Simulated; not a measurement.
# LiBr: from ε₂ to the dielectric constant ε∞

LiBr, cubic, space group Fm3̄m (No. 225); a = 5.501 Å. The program computed the response with PBE, from independent transitions between the bands, on a mesh of 10 × 10 × 10 k-points with the bands interpolated in between, with Gaussian lines of 0.17 eV full width.

All transitions between bands add to the electrons' share of the dielectric constant, ε∞, each weighted by the inverse of its energy.

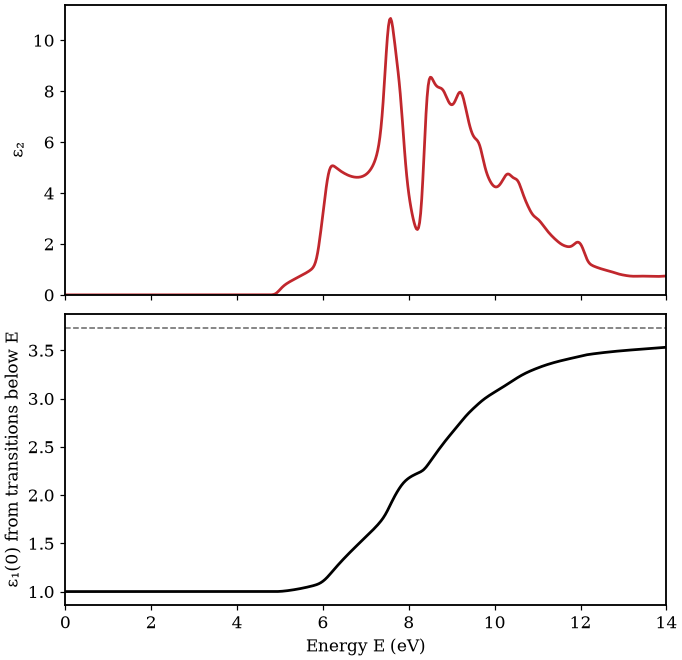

The lower curve adds up the transitions by ε₁(0) = 1 + (2/π) ∫ ε₂(E)/E dE, from zero to the energy on the axis. The dashed line marks where the run's own curve of ε₁ starts, 3.73. Half of what exceeds 1 is reached at 8.5 eV; transitions above 12 eV add 0.29. The integral ends at 3.53, so a small part comes from transitions beyond the plot. Weighted with E instead of 1/E, the same integral counts electrons: up to 14 eV it comes to 5.7 electrons for each LiBr.

Local fields, left out here, as a rule lower ε∞. The attraction between electron and hole is left out; with a gap this wide it binds excitons that shape the first part of a measured spectrum. Since PBE tends to underestimate gaps, a measured ε∞ is probably lower.

The run (SCF, optical response and bands, PBE, LiBr, 2 atoms, k-mesh 7×7×7, cutoff 420 eV, dense mesh 10×10×10) took 2.8 s on 4 threads of Arm Neoverse V2, shared host.
